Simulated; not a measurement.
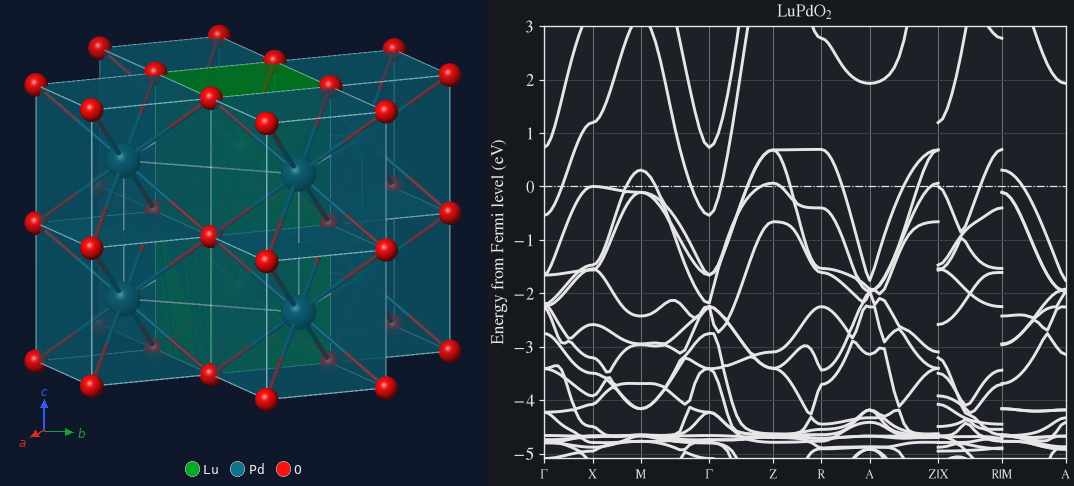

Band structure, beside the structure. Energies are counted from the Fermi level.

The material is LuPdO₂, space group P4/mmm (No. 123), 4 atoms in the cell.

Method: DFT PBE, scalar-relativistic, plane waves, PAW, no spin polarisation, 12×12×16 k mesh, Gaussian smearing of 0.1 eV.

**Does this material conduct, going by its bands?**

A metal: bands cross the Fermi level along this path.

**On which lines of the path do bands cross the Fermi level?**

Bands cross the Fermi level on every line of the path.

**Which levels at Γ lie nearest to the Fermi level?**

At Γ the nearest levels lie 0.54 eV below and 0.73 eV above the Fermi level.

The structure is an invented one, so it need not be a known or stable phase. The electron count is odd and the run has no spin polarisation, so a magnetic state may lie lower. Spin-orbit coupling is left out, which matters for Lu.

Cost: the PBE single point behind this (4 atoms in its input) took 58 s of wall time on one thread of Intel Xeon 6975P-C (Granite Rapids), with a peak memory of 0.79 GiB. The host was shared, and the program was a development build.
